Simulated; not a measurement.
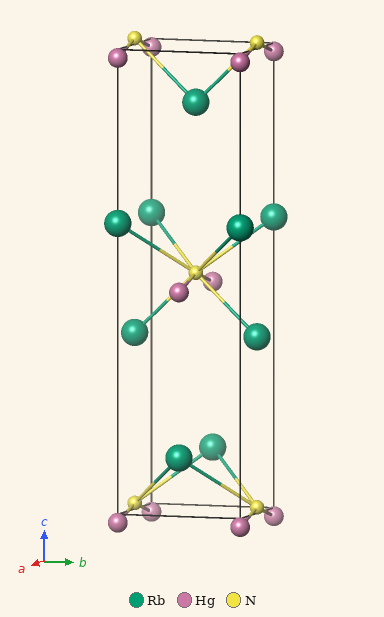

An orthographic ball-and-stick view of the structure, slightly off an axis. The conventional unit cell is drawn as a box. Cell: a = 4.01 Å, b = 4.84 Å, c = 17.56 Å, α = 90.00°, β = 90.00°, γ = 90.00°.

The model was built from a structure type filled with these elements by a generator (whether the compound takes this form wasn't checked). Earlier steps of the study may have refined or changed the cell and positions. An electronic-structure calculation with the program was run on it.

> Describe the crystal.

Formula: Rb2HgN. The structure has Amm2 (No. 38) symmetry and a base-centred orthorhombic lattice. Counting shared atoms by their share gives 4 Rb, 2 Hg, 2 N, or 8 atoms. The coordination shell of Hg holds two N in a bent arrangement at about 2.1 Å. The coordination shell of N holds six Rb and two Hg (about 3.4 to 3.7 Å to Rb, 2.1 Å to Hg). The bonds build Rb2HgN layers parallel to (001).

Level of theory and settings: DFT PBE, scalar-relativistic, plane waves, PAW, cutoff 420 eV, k-points about 0.13 Å⁻¹ apart, Gaussian smearing of 0.1 eV, no spin polarisation.

> Metal or not?

A metal: bands cross the Fermi level.

> What net charge does each kind of atom have (Bader)?

Rb +0.49 e; Hg +0.17 e; N -1.15 e.

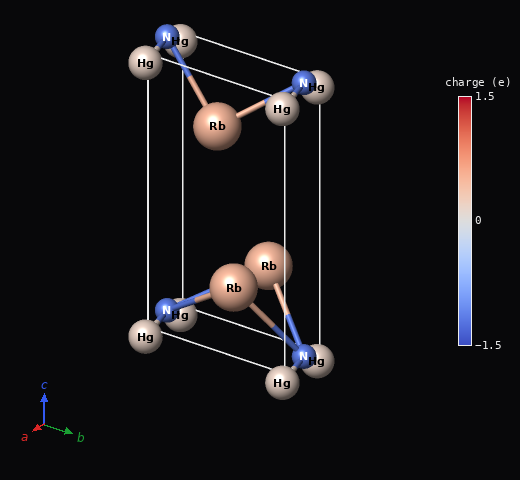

The atoms coloured by those charges. The run's cell of 4 atoms is drawn in a reduced setting, so axes and origin can differ from the first picture.

> Are forces and stress small enough to call this relaxed?

Yes. The largest force is 0.01 eV/Å. The pressure is 0.0 GPa, close to zero.

Run time: the PBE single point behind this (4 atoms in its input) needed 6 min (wall time) on one thread of Arm Neoverse V1, with a peak memory of 1.4 GiB. The command was `dft run input.yaml --threads 1 --pin off --max-ram 2560MiB --backend cpu --events-out ev --progress --plain --runs-dir out`. The host was shared, and the program was a development build.
